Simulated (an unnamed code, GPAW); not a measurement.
**Cu3SeI (model structure): second-harmonic generation and kin**

Aim: the second-order susceptibility of Cu3SeI (model structure), which has no centre of inversion. The structure is a model built here, which may or may not match a known phase. It was built so: All Ag replaced by Cu and S replaced by Se in the R3 structure of Ag3SI. The cell is first relaxed with the unnamed code.

Method: DFT, PBE, plane-wave PAW (GPAW data sets), scalar-relativistic, independent-particle second-harmonic generation, in GPAW 26.7.0.

**1. Set-up**

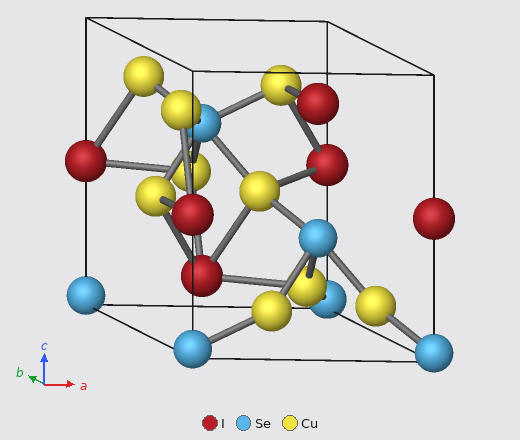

The starting structure, seen from a free direction (iodine red, selenium blue, copper yellow). This picture shows the conventional cell, with its axes. Bonds to atoms that aren't drawn are left out. Some periodic images of atoms are drawn too.

**2. Relaxation**

Spectra hang on bond lengths, so the cell is first brought to its minimum.

This step: DFT, PBE, plane-wave PAW, default files, scalar-relativistic, relaxation (unnamed code).

Input file input.yaml:

```yaml
crystal:
  lattice:
    - [3.3322015189, 1.9238474423, 2.7207311512]
    - [-3.3322015189, 1.9238474423, 2.7207311512]
    - [0.0, -3.8476948896, 2.7207311476]
  atoms:
    - { symbol: I, position: [0.5, 0.5, 0.5] }
    - { symbol: Se, position: [0.0319, 0.0319, 0.0319] }
    - { symbol: Cu, position: [0.8895, 0.0175, 0.53] }
    - { symbol: Cu, position: [0.0175, 0.53, 0.8895] }
    - { symbol: Cu, position: [0.53, 0.8895, 0.0175] }
kpoints:
  mp_grid: { grid: [5, 5, 5] }
scf:
  occupations: { method: fermi_dirac, width: 0.05 }
hamiltonian:
  xc: pbe
output:
  forces: true
  stress: true
relax:
  f_tol: 0.02
  max_steps: 50
  cell: {}
```

Run with:

```
$ dft run input.yaml --threads 1 --pin off --max-ram 4096MiB --backend cpu --events-out ev --progress --plain --runs-dir out
```

Numbers of over 12 decimals in the logs are rounded to 6 here.

The log of the run:

```text
Engine: dft, x86_64-unknown-linux-gnu
Pseudopotentials: kind: paw
Pseudopotential: I, paw, valence charge 17, recommended cutoff 420 eV (normal), I.paw
Pseudopotential: Se, paw, valence charge 16, recommended cutoff 420 eV (normal), Se.paw
Pseudopotential: Cu, paw, valence charge 19, recommended cutoff 420 eV (normal), Cu.paw
Functional definition: PBE
  parameter kappa = 0.804
[...]
cell:  # Å, volume = 97.0890 Å³
    - [3.222843, 1.860709, 2.698367]
    - [-3.222843, 1.860709, 2.698367]
    - [-4.651845752676424e-18, -3.721419, 2.698367]
  atoms:
    - { symbol: I, position: [0.501749, 0.501749, 0.501749] }
    - { symbol: Se, position: [0.055037, 0.055037, 0.055037] }
    - { symbol: Cu, position: [0.842146, 0.016183, 0.553785] }
    - { symbol: Cu, position: [0.016183, 0.553785, 0.842146] }
    - { symbol: Cu, position: [0.553785, 0.842146, 0.016183] }
[key lines of the parts left out:]
SCF converged after 8 iterations
Free energy (F): -32857.539059 eV
Fermi energy:    11.491714 eV
P = ⅓ Tr σ = 0.0018 GPa (0.018 kbar)
```

Run time: 61 s. Hardware: 1 thread of Intel Xeon 6975P-C (Granite Rapids), shared host; peak memory 0.45 GiB.

Step by step:

```csv
step,energy less that of the first step (eV),largest force component (eV/Å),pressure (GPa),volume (Å³)
1,0.0000,0.3830,-2.22,104.65
2,-0.1883,0.3452,-0.55,99.74
3,-0.2870,0.1265,1.47,94.75
4,-0.3007,0.0520,-0.67,98.13
5,-0.3026,0.0786,-0.19,97.77
6,-0.3051,0.0445,-0.05,97.11
7,-0.3055,0.0183,0.02,97.07
8,-0.3055,0.0124,-0.02,97.09
9*,-0.3021,0.0121,0.00,97.09
```

Relaxation steps marked * repeat the geometry before them on a plane-wave basis chosen anew for their cell, so energy and pressure can jump there.

The run keeps the 3 symmetry operations that it works with, so distortions that break them were not tested.

```csv
"conventional cell, symmetrised",before,after,change
a (Å),6.664,6.446,-3.3 %
b (Å),6.664,6.446,-3.3 %
c (Å),8.162,8.095,-0.8 %
volume (Å³/atom),20.93,19.42,-7.2 %
```

The atoms that moved most (Å, as changes of fractional coordinates times the final cell):

```csv
atom,dx,dy,dz,length
Cu3,-0.148,-0.179,-0.067,0.242
Cu5,0.229,-0.039,-0.067,0.242
Cu4,-0.081,0.218,-0.067,0.242
Se2,0.000,0.000,0.187,0.187
I1,0.000,0.000,0.014,0.014
```

The relaxed structure:

```cif
data_structure
_symmetry_space_group_name_H-M 'P 1'
_symmetry_Int_Tables_number 1
_cell_length_a 4.5968
_cell_length_b 4.5968
_cell_length_c 4.5968
_cell_angle_alpha 89.033
_cell_angle_beta 89.033
_cell_angle_gamma 89.033
_cell_volume 97.09
loop_
_atom_site_label
_atom_site_type_symbol
_atom_site_fract_x
_atom_site_fract_y
_atom_site_fract_z
_atom_site_occupancy
I1 I 0.50175 0.50175 0.50175 1
Se2 Se 0.05504 0.05504 0.05504 1
Cu3 Cu 0.84215 0.01618 0.55378 1
Cu4 Cu 0.01618 0.55378 0.84215 1
Cu5 Cu 0.55378 0.84215 0.01618 1
```

The relaxation ends with a largest force component of 0.012 eV/Å and a pressure of 0.00 GPa.

**3. Ground state**

The self-consistent density comes first; it also tells whether there is a gap, which decides the occupations and the need for a Drude term.

This step: DFT, PBE, plane-wave PAW (GPAW data sets), scalar-relativistic, ground state (GPAW 26.7.0).

Input file gs.py:

```python
from ase import Atoms
from ase.dft.bandgap import bandgap
from gpaw import GPAW, PW, FermiDirac

atoms = Atoms(['I', 'Se', 'Cu', 'Cu', 'Cu'],
              cell=[[3.222843269498, 1.860709427529, 2.698367413920],
                    [-3.222843269498, 1.860709427529, 2.698367413920],
                    [0.000000000000, -3.721418860074, 2.698367410461]],
              scaled_positions=[[0.501749332200, 0.501749332200, 0.501749332200],
                                [0.055036963300, 0.055036963300, 0.055036963300],
                                [0.842146438300, 0.016182691700, 0.553784574600],
                                [0.016182691700, 0.553784574600, 0.842146438300],
                                [0.553784574600, 0.842146438300, 0.016182691700]],
              pbc=[True, True, True])
atoms.calc = GPAW(mode=PW(450), xc='PBE', kpts={'size': (5, 5, 5), 'gamma': True},
                  occupations=FermiDirac(0.05), maxiter=150, txt='gs.txt')
print('energy (eV)', atoms.get_potential_energy())
print('Fermi level (eV)', atoms.calc.get_fermi_level())
print('valence electrons', atoms.calc.get_number_of_electrons())
print('gap (eV)', bandgap(atoms.calc, output=None)[0])
print('direct gap (eV)', bandgap(atoms.calc, direct=True, output=None)[0])
atoms.calc.write('gs.gpw')
```

Run with:

```
$ OMP_NUM_THREADS=1 python gs.py
```

The log of the run:

```text
__  _  _
 | _ |_)|_||  |
 |__||  | ||/\| - 26.7.0

Versions:
  Python: 3.12.14
  ASE:    3.29.0
  Numpy:  2.5.5
  Scipy:  1.18.1
  Libxc:  7.0.0

Input parameters:
  mode=PW(ecut=450.000000),
  kpts=MonkhorstPack(size=(5, 5, 5), gamma=True),
  maxiter=150,
  occupations=Occupations(name='fermi-dirac', width=0.05, fixmagmom=False),
  xc=XC(name='PBE')

Diagonalizing LCAO Hamiltonian
Converting LCAO to pw mode

[...]
|         30 |        13.487 |     0.000 |
|         31 |        15.293 |     0.000 |

Gap: 0.642 eV
Transition (v -> c):
  (s=0, k=10, n=22, [0.40, 0.00, -0.40]) -> (s=0, k=0, n=23, [0.00, 0.00, 0.00])
Direct/indirect transitions are different
Direct gap: 0.835 eV
Transition at: (s=0, k=0, n=22, [0.00, 0.00, 0.00])

--- standard output ---
energy (eV) -15.935917
Fermi level (eV) 6.583432
valence electrons 46.0
gap (eV) 0.641822
direct gap (eV) 0.835353
[key lines of the parts left out:]
Converged in 9 steps
Free energy:     -15.935951
dipole moment: (-0.000000, 0.000000, -31.698200)  # |e|*Ang
```

This step gave:

```
energy                 : -15.94 eV
Fermi energy           : 6.583 eV
gap on the k-mesh      : 0.6418 eV
direct gap on the mesh : 0.8354 eV
electrons              : 46
```

There is a gap, 0.64 eV on this mesh (points off the mesh can give less).

**4. Momentum matrix elements**

First the matrix elements, on the mesh without point-group folding.

This step: DFT, PBE, plane-wave PAW (GPAW data sets), scalar-relativistic, bands at fixed density, momentum matrix elements (GPAW 26.7.0).

Input file nlo.py:

```python
from ase.dft.bandgap import bandgap
from gpaw import GPAW, FermiDirac
from gpaw.nlopt.matrixel import make_nlodata

calc = GPAW('gs.gpw').fixed_density(kpts={'size': (6, 6, 6), 'gamma': False}, nbands=48, convergence={'bands': 42},
                                    occupations=FermiDirac(0.001), symmetry={'point_group': False, 'time_reversal': True}, txt='nlo.txt')
print('gap (eV)', bandgap(calc, output=None)[0])
print('direct gap (eV)', bandgap(calc, direct=True, output=None)[0])
print('top band over the Fermi level (eV)', min(calc.get_eigenvalues(kpt=k)[41] for k in range(len(calc.get_ibz_k_points()))) - calc.get_fermi_level())
calc.write('nlo.gpw', mode='all')
make_nlodata('nlo.gpw', ni=0, nf=42).write('mml.npz')
```

Run with:

```
$ OMP_NUM_THREADS=1 python nlo.py
```

The log of the run:

```text
Diagonalizing LCAO Hamiltonian
Converting LCAO to pw mode
convergence criteria:
- Maximum integral of absolute [eigenst]ate change: 4e-08 eV^2 / valence electron
maximum number of iterations: 150

SCF iterations
|iter     |      energy | eigst |  dens |
|iter:   1||             | +2.50 |       |
|iter:   2||             | +1.49 |       |
|iter:   3||             | +0.69 |       |
[...]
|iter:  12||             | -6.74 |       |
|iter:  13||             | -7.39 |       |
|iter:  14||             | -7.85c|       |
SCF steps: 14
  __  _  _
 | _ |_)|_||  |
[...]
Python: 3.12.14
  ASE:    3.29.0
  Numpy:  2.5.5
  Scipy:  1.18.1
  Libxc:  7.0.0

Input parameters:
  mode=PW(ecut=450.000000),
  convergence={'bands': 42},
  gpts=array([24, 24, 24]),
  kpts=MonkhorstPack(size=(6, 6, 6), gamma=False),
  maxiter=150,
  nbands=48,
  occupations=Occupations(name='fermi-dirac', width=0.001, fixmagmom=False),
  parallel={},
  symmetry=Symmetry(point_group=False),
  xc=XC(name='PBE')

--- standard output ---
gap (eV) 0.969866
direct gap (eV) 1.092614
top band over the Fermi level (eV) 13.642570
Calculating momentum matrix elements for spin channel 0.
```

This step gave:

| Item | Value |
| --- | --- |
| direct gap on the mesh | 1.093 eV |

**5. Second-harmonic generation**

χ(2) couples two photons to one and vanishes in a crystal with a centre of inversion.

This step: DFT, PBE, plane-wave PAW (GPAW data sets), scalar-relativistic, independent-particle second-harmonic generation (GPAW 26.7.0).

Input file shg.py:

```python
import numpy as np
from gpaw.mpi import world
from gpaw.nlopt.basic import NLOData
from gpaw.nlopt.shg import get_shg

nlodata = NLOData.load('mml.npz', comm=world)
w = np.linspace(0.05, 6, 121)
for pol in ['xxx', 'xxy', 'xxz', 'xyz']:
    x = get_shg(nlodata, freqs=w, eta=0.05, pol=pol, eshift=0, gauge='lg', out_name=f'shg_{pol}.npy')
    np.savetxt(f'shg_{pol}.txt', np.c_[w, x[1].real * 1e12, x[1].imag * 1e12], fmt='%.5g', header='eV, Re and Im chi(2) in pm/V')
```

Run with:

```
$ OMP_NUM_THREADS=1 python shg.py
```

The log of the run:

```text

--- standard output ---
Calculating SHG spectrum (in 1 cores).
Calculation in the lg gauge for element xxx.

Calculating SHG spectrum (in 1 cores).
Calculation in the lg gauge for element xxy.

Calculating SHG spectrum (in 1 cores).
Calculation in the lg gauge for element xxz.

Calculating SHG spectrum (in 1 cores).
Calculation in the lg gauge for element xyz.
```

Numbers from this step:

```
largest chi(2) component at low energy : 313.7 pm/V
largest chi(2) at a resonance          : 2428 pm/V
```

Sum at mesh points, not converged in k. |χ(2)(−2ω;ω,ω)| against pump photon energy:

```csv
pump photon energy (eV),xxx (pm/V),xxy (pm/V),xxz (pm/V),xyz (pm/V)
0.5,604,82.6,1711,97.3
1.0,473,618,289,285
1.5,98.5,195,259,180
2.0,310,71.7,131,521
2.5,160,139,415,298
3.0,123,172,143,59.8
3.5,84.7,70.3,41.1,13.8
4.0,123,63.9,54.4,109
4.5,32.7,59.6,49.9,40.0
5.0,43.3,4.39,10.7,33.9
5.5,31.9,21.2,42.3,25.3
6.0,15.1,16.4,18.6,23.2
```

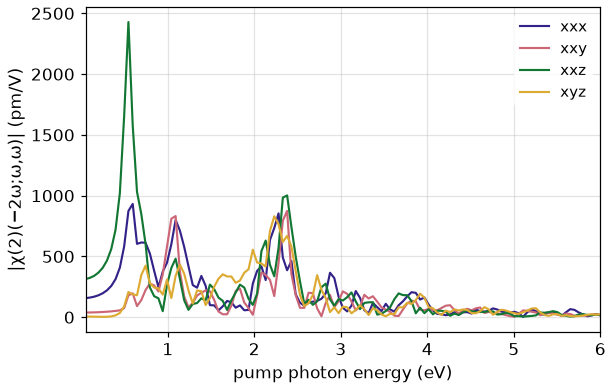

|χ(2)(−2ω;ω,ω)| against pump photon energy.

**6. Broadening in the shift current, 0.2 eV**

This step: DFT, PBE, plane-wave PAW (GPAW data sets), scalar-relativistic, independent-particle shift current (GPAW 26.7.0).

Input file shift.py:

```python
import numpy as np
from gpaw.mpi import world
from gpaw.nlopt.basic import NLOData
from gpaw.nlopt.shift import get_shift

nlodata = NLOData.load('mml.npz', comm=world)
w = np.linspace(0.0, 8, 121)
for pol in ['xxx', 'xxy']:
    x = get_shift(nlodata, freqs=w, eta=0.2, pol=pol, eshift=0, Etol=0.01, out_name=f'shift_{pol}.npy')
    np.savetxt(f'shift_{pol}.txt', np.c_[w, x[1].real * 1e6], fmt='%.5g', header='eV, sigma in uA/V^2')
```

Run with:

```
$ OMP_NUM_THREADS=1 python shift.py
```

The log of the run:

```text

--- standard output ---
Calculating shift current (in 1 cores).
Calculation for element xxx.

Calculating shift current (in 1 cores).
Calculation for element xxy.
```

Read-outs, printed or worked out from the files:

- largest shift conductivity in size: 40.72 uA/V²

Sum at mesh points, not converged in k. Shift-current conductivity against photon energy; values in uA/V²:

```csv
photon energy (eV),xxx,xxy
0.0,0,0
0.5,-1.51,-1.63
1.0,-8.93,-13.2
1.5,-16.7,-11.2
2.0,-34.7,0.641
2.5,-21.1,-6.69
3.0,-7.43,-8.96
3.5,-2.11,-4.85
4.0,-0.372,-8.36
4.5,6.27,-6.01
5.0,6.45,-4.17
5.5,6.14,-7.98
6.0,3.47,-3.84
6.5,3.94,-5.01
7.0,7.02,-4.26
7.5,6.98,-4.66
8.0,8.09,-2.83
```

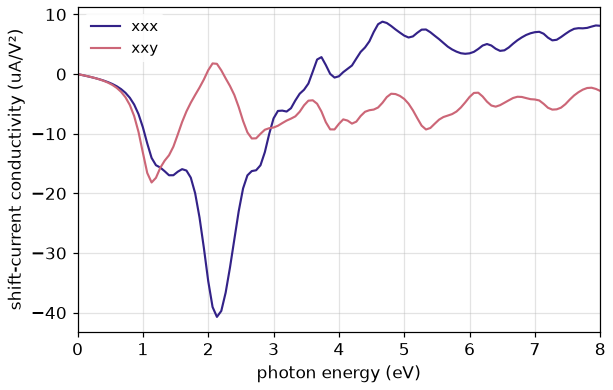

Shift-current conductivity, plotted against photon energy.

**7. Results**

```json
{"largest chi(2) component at low energy (second-harmonic generation, xxz)": "314 pm/V", "largest shift conductivity in size (broadening in the shift current, 0.2 eV)": "40.7 uA/V²"}
```

**Reading.** The largest component at low energy is 314 pm/V; the highest resonance of the components run reaches 2428 pm/V on the program's fine grid, a height that hangs on mesh and broadening. Heights and fine structure depend on the k-mesh and the broadening typed. These are independent-particle sums without local fields or excitons, and a gap that is too small makes χ(2) too large. Spin-orbit coupling is left out although heavy atoms are present. Second-order sums converge slowly in k, and this mesh is coarse, so single components can be off by a large factor. Besides steps told in other documents, this task had 1 run with a known fault of program or setting; those not told in a step above aren't shown.

[Machine, clock and banner lines and Python warnings are left out of the logs.]

[Logs are printed without paths, hosts, clocks, repeated set-up lines and the standing remarks that a program may print on its own settings, such as how far it seeks lower states.]

[Hosts, paths, dates, database ids (printed as entryN), source tags and the programs' standing remarks are cut or masked in the printed files.]
